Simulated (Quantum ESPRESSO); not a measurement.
# ZnSnP₂: crystal structure

ZnSnP₂ in the tetragonal space group I4̄2d; a = 5.704 Å and c = 11.438 Å. This is the relaxed structure, by PBE in Quantum ESPRESSO.

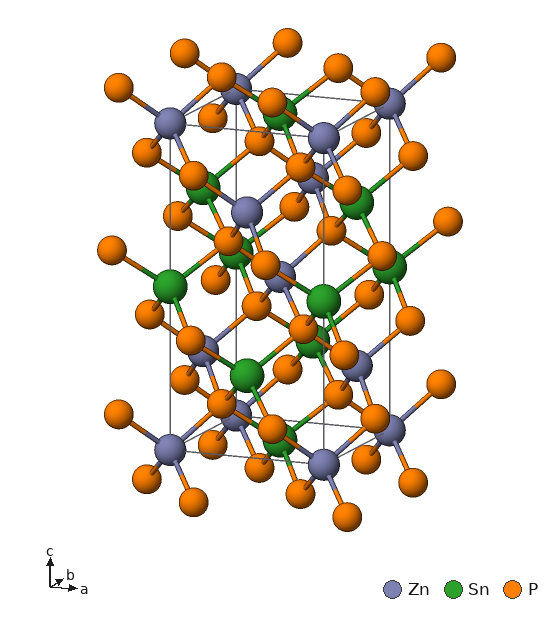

The frame is the conventional cell. Atoms beyond the cell are drawn where they complete the neighbours of those inside.

**How many P atoms surround each Zn, and how are they arranged?** Four P, at the corners of a tetrahedron, 2.40 Å away.

**How many P atoms surround each Sn, and how are they arranged?** Four P, at the corners of a tetrahedron, 2.55 Å away.

**And seen from P: to which atoms is it bound?** To two Sn and two Zn.

Whether ZnSnP₂ takes this structure at room conditions isn't tested here.

Cost of the run (Quantum ESPRESSO's pw.x, cell relaxation, PBE, ZnSnP2, 8 atoms, k-mesh 6×6×6, cutoff 884.4 eV): 9.4 min of wall time on 8 MPI ranks of Arm Neoverse V2, shared host.

[This study's Quantum ESPRESSO runs used version 7.5.]
